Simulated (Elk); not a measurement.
# VS2: energy against a fixed spin moment, part 2 of 2

How stiff is the moment of VS2, and are there other minima?

Elk 11.2.3 (patched build); PBEsol; all-electron APW+lo, Dirac cores, scalar-relativistic bands.

So far, magnetization (μB): step 2 (unconstrained state) 0.507.

## (3) Moment fixed at 0.415 μB

Holding the total moment away from its free value maps the energy around and beyond the minimum.

A uniform field is adjusted until the total moment meets the target; the run goes on from the state before.

Contents of elk.in:

```
tasks
  1

xctype
  22

rgkmax
  7.0

nempty
  12

swidth
  0.003

reducebf
  0.6

epsengy
  1e-05

maxscl
  120

lmaxi
  2

mixtype
  3

mixsdb
  8

lmaxapw
  10

lmaxo
  8

spinpol
  .true.

fsmtype
  1

momfix
  0.000000 0.000000 0.415000

taufsm
  0.02

sppath
  './'

avec
  6.17877179919 0.00000000000 0.00000000000
  -3.08938589969 5.35097334231 0.00000000000
  0.00000000000 0.00000000000 11.21188072305

atoms
  2
  'V.in'
  1
  0.0000000000 0.0000000000 0.0000000000   0.000000 0.000000 -0.000150
  'S.in'
  2
  0.6666666700 0.3333333300 0.7606233300   0.000000 0.000000 0.000000
  0.3333333300 0.6666666700 0.2393766700   0.000000 0.000000 0.000000

ngridk
  8 8 4
```

Started as:

```console
OMP_NUM_THREADS=2 elk
```

Numbers of over 12 decimals in the logs are rounded to 6 here.

The log of the run:

```text
Warning(gndstate): core states of species 2 leak from the muffin-tin :   0.1277533281E-03

--- INFO.OUT ---
┌─────────────────────────┐
│ Elk code version 11.2.3 │
└─────────────────────────┘

All units are atomic (Hartree, Bohr, etc.)

┌──────────────────────────────────────────┐
│ Ground-state run resuming from STATE.OUT │
└──────────────────────────────────────────┘

Lattice vectors :
   6.178771799       0.000000000       0.000000000
  -3.089385900       5.350973342       0.000000000
   0.000000000       0.000000000       11.21188072

Species : 1 (V)
 muffin-tin radius :    2.303047876
 atomic positions (lattice), magnetic fields (Cartesian) :
  1 :   0.00000000  0.00000000  0.00000000    0.00000000  0.00000000  0.00000000

Species : 2 (S)
 muffin-tin radius :    2.111127220
 atomic positions (lattice), magnetic fields (Cartesian) :
  1 :  -0.33333333  0.33333333 -0.23937667    0.00000000  0.00000000  0.00000000
  2 :   0.33333333 -0.33333333  0.23937667    0.00000000  0.00000000  0.00000000

Total number of atoms per unit cell :    3
Total muffin-tin volume :    129.9924982
 ratio of muffin-tin to unit cell volume :   0.3506750585

Spin treatment :
 spin-polarised
 global magnetic field (Cartesian) :    0.000000000       0.000000000       0.000000000
 collinear magnetisation in z-direction
 fixed spin moment (FSM) calculation, type :    1
  fixing total moment to (Cartesian) :
     0.000000000       0.000000000      0.4150000000

Number of Bravais lattice symmetries :   24
Number of crystal symmetries         :   12
Crystal has inversion symmetry
Real symmetric eigensolver will be used

k-point grid :      8     8     4
k-point offset :    0.000000000       0.000000000       0.000000000
k-point set is reduced with full crystal symmetry group
Total number of k-points :       35

Muffin-tin radius times maximum |G+k| :    7.000000000
 using average radius
Maximum |G+k| for APW functions       :    3.218241698
Maximum (1/2)|G+k|²                   :    5.178539812
Maximum |G| for potential and density :    12.00000000
Constant for pseudocharge density :    7
 order of it for each species :   14  14
 order of it for pair densities of each species (exact exchange by exxq0 0: 16) :   11   9
Radial integration step length :    1

G-vector grid sizes :     24    24    45
Number of G-vectors :    10837

Maximum angular momentum used for
 APW functions            :   10
 outer part of muffin-tin :    8

Number of empty states         :     36
Total number of valence states :     98
Total number of core states    :     30

Third-order local-orbitals added for an l without core states : T
Total number of local-orbitals :     28

Exchange-correlation functional :     22     0     0
 PBEsol, Phys. Rev. Lett. 100, 136406 (2008)
 gradient requirement :    1
 generalised gradient approximation (GGA)

Smearing type :    3
 Fermi-Dirac
Smearing width :   0.3000000000E-02
Effective electronic temperature (K) :    947.3250744

Mixing type :    1
 Adaptive linear mixing

Potential read in from STATE.OUT

┌──────────────────────────────┐
│ Self-consistent loop started │
└──────────────────────────────┘

[... earlier loops left out ...]

┌──────────────────┐
│ Loop number : 24 │
└──────────────────┘

Energies :
 Fermi                       :     0.204726
 sum of occupied eigenvalues :     -1000.8451315169
 electron kinetic            :      1758.4635945936
 core electron kinetic       :      1648.2540063765
 Coulomb                     :     -3409.6546954464
 Coulomb potential           :     -2635.9765467626
 nuclear-nuclear             :     -253.74713033852
 electron-nuclear            :     -3682.6236595941
 Hartree                     :      526.71609448628
 Madelung                    :     -2091.6664220651
 xc potential                :     -123.32868558139
 xc effective B-field        :    -0.36311254325090E-02
 external B-field            :      0.000000
 exchange                    :     -91.723974206898
 correlation                 :     -2.637170
 electron entropic           :    -0.17880049374465E-02
 total energy                :     -1745.5540331824
 (external B-field energy excluded from total)

Density of states at Fermi energy :    61.16343494
 (states/Hartree/unit cell)

Estimated indirect band gap :   0.1976093829E-02
 from k-point 33 to k-point 23
Estimated direct band gap   :   0.4286460959E-02
 at k-point 26

Charges :
 core                        :    30.00000000
 valence                     :    25.00000000
 interstitial                :    5.106268617
 muffin-tins (core leakage)
  species : 1 (V)
   atom 1                    :    21.40956086     ( -0.2195976467E-06)
  species : 2 (S)
   atom 1                    :    14.24208526     (  0.1277533281E-03)
   atom 2                    :    14.24208526     (  0.1277533281E-03)
 total in muffin-tins        :    49.89373138
 total calculated charge     :    54.99973891
 total charge                :    55.00000000
 error                       :   0.2610933503E-03

Moments :
 interstitial                :   0.4736083330E-01
 muffin-tins
  species : 1 (V)
   atom 1                    :   0.3987503543
  species : 2 (S)
   atom 1                    :  -0.1555830400E-01
   atom 2                    :  -0.1555830400E-01
 total in muffin-tins        :   0.3676337463
 total moment                :   0.4149945796

FSM global effective field   :   0.3308852558E-03

┌──────────────────────────────┐
│ Self-consistent loop stopped │
└──────────────────────────────┘

Warning : core states of species 2 leak from the muffin-tin :   0.1277533281E-03

Wrote STATE.OUT
```

The job ended after 4 min (2 threads of Arm Neoverse V2, shared host; peak memory 0.16 GiB).

Read from the output:

| Quantity | Value |
| --- | --- |
| magnetization | 0.4150 μB |

It lies 0.457 meV a cell above the free run.

## (4) Moment fixed at 0.277 μB

elk.in: that of step 3 with these lines changed.

```diff
@@ -46,3 +46,3 @@
 momfix
-  0.000000 0.000000 0.415000
+  0.000000 0.000000 0.277000
```

Started as:

```console
OMP_NUM_THREADS=2 elk
```

The log of the run:

```text
Warning(gndstate): core states of species 2 leak from the muffin-tin :   0.1277370055E-03

--- INFO.OUT ---
┌─────────────────────────┐
│ Elk code version 11.2.3 │
└─────────────────────────┘

All units are atomic (Hartree, Bohr, etc.)

┌──────────────────────────────────────────┐
│ Ground-state run resuming from STATE.OUT │
└──────────────────────────────────────────┘

Lattice vectors :
   6.178771799       0.000000000       0.000000000
  -3.089385900       5.350973342       0.000000000
   0.000000000       0.000000000       11.21188072
[...]
error                       :   0.2594661043E-03

Moments :
 interstitial                :   0.3134449764E-01
 muffin-tins
  species : 1 (V)
   atom 1                    :   0.2672210010
  species : 2 (S)
   atom 1                    :  -0.1078204846E-01
   atom 2                    :  -0.1078204846E-01
 total in muffin-tins        :   0.2456569041
 total moment                :   0.2770014017

FSM global effective field   :   0.4330001344E-03

┌──────────────────────────────┐
│ Self-consistent loop stopped │
└──────────────────────────────┘

Warning : core states of species 2 leak from the muffin-tin :   0.1277370055E-03

Wrote STATE.OUT

[key lines of the parts left out:]
total energy                :     -1745.5539789950
```

Elapsed: 4.3 min, on 2 threads; peak memory 0.16 GiB.

Numbers from this step:

| Property | Result |
| --- | --- |
| magnetization | 0.2770 μB |

It lies 1.93 meV a cell above the free run.

## (5) Moment fixed at 1.107 μB

elk.in: that of step 4 with these lines changed.

```diff
@@ -46,3 +46,3 @@
 momfix
-  0.000000 0.000000 0.277000
+  0.000000 0.000000 1.107000
```

Started as:

```console
OMP_NUM_THREADS=2 elk
```

The log of the run:

```text
Warning(gndstate): core states of species 2 leak from the muffin-tin :   0.1279051149E-03

--- INFO.OUT ---
┌─────────────────────────┐
│ Elk code version 11.2.3 │
└─────────────────────────┘

All units are atomic (Hartree, Bohr, etc.)

┌──────────────────────────────────────────┐
│ Ground-state run resuming from STATE.OUT │
└──────────────────────────────────────────┘

Lattice vectors :
   6.178771799       0.000000000       0.000000000
  -3.089385900       5.350973342       0.000000000
   0.000000000       0.000000000       11.21188072
[...]
error                       :   0.2753830038E-03

Moments :
 interstitial                :   0.1393576430
 muffin-tins
  species : 1 (V)
   atom 1                    :    1.004571108
  species : 2 (S)
   atom 1                    :  -0.1846525563E-01
   atom 2                    :  -0.1846525563E-01
 total in muffin-tins        :   0.9676405972
 total moment                :    1.106998240

FSM global effective field   :  -0.1262393534E-01

┌──────────────────────────────┐
│ Self-consistent loop stopped │
└──────────────────────────────┘

Warning : core states of species 2 leak from the muffin-tin :   0.1279051149E-03

Wrote STATE.OUT

[key lines of the parts left out:]
total energy                :     -1745.5515383837
```

Run time: 4.9 min. Hardware: 2 threads; peak memory 0.16 GiB.

Numbers from this step:

```
magnetization : 1.107 μB
```

It lies 68.3 meV a cell above the free run.

## (6) E(M)

In all 9 moments were held (0, 0.138, 0.277, 0.415, 0.553, 0.692, 0.83, 0.969, 1.107 μB), each run going on from a saved state. The curve holds those that converged and the free run; sizes are given without sign.

Table of energy over the lowest by total spin moment:

| total spin moment (μB a cell) | energy over the lowest (meV a cell) |
| --- | --- |
| 0.000 | 3.82 |
| 0.138 | 3.20 |
| 0.277 | 1.93 |
| 0.415 | 0.457 |
| 0.507 | 0 |
| 0.553 | 0.104 |
| 0.692 | 3.58 |
| 0.830 | 13.5 |
| 0.969 | 33.0 |
| 1.107 | 68.3 |

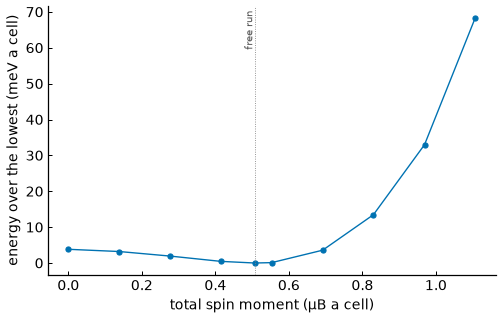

Energy over the lowest, plotted against total spin moment.

Slope dE/dM read from the holding field against total spin moment:

| total spin moment (μB a cell) | slope dE/dM read from the holding field (meV/μB) |
| --- | --- |
| 0.000 | -0.00836 |
| 0.138 | -7.40 |
| 0.277 | -11.8 |
| 0.415 | -9.00 |
| 0.553 | 7.60 |
| 0.692 | 44.4 |
| 0.830 | 101 |
| 0.969 | 184 |
| 1.107 | 344 |

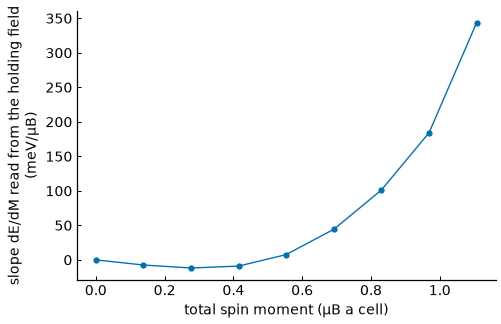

Slope dE/dM read from the holding field against total spin moment.

## (7) Outcome

- moment of the free run: 0.507 μB a cell
- moment of the lowest point: 0.507 μB a cell
- energy at zero total moment: 3.82 meV a cell over the lowest

**Reading.** The curve is lowest at 0.507 μB a cell and has risen by 68.3 meV at 1.11 μB. No other minimum shows on the points computed. The parallel moment gains 3.8 meV a cell against zero total moment. The field's energy is not in the curve. With a GGA and lmaxo under 10 this build's totals carry angular errors that reach some ten meV an atom in oxides, so smaller differences are in doubt.

[Logs and program files are shortened in this print: banners, set-up blocks, solver, clock and traceback lines can be left out without a mark of their own.]

[Logs are printed without paths, hosts, clocks, repeated set-up lines and the standing remarks that a program may print on its own settings, such as how far it seeks lower states.]

[Hosts, paths, dates, database ids (printed as entryN), source tags and the programs' standing remarks are cut or masked in the printed files.]

[Where a cell is said to come from a database of computed structures, the database is the Materials Project.]
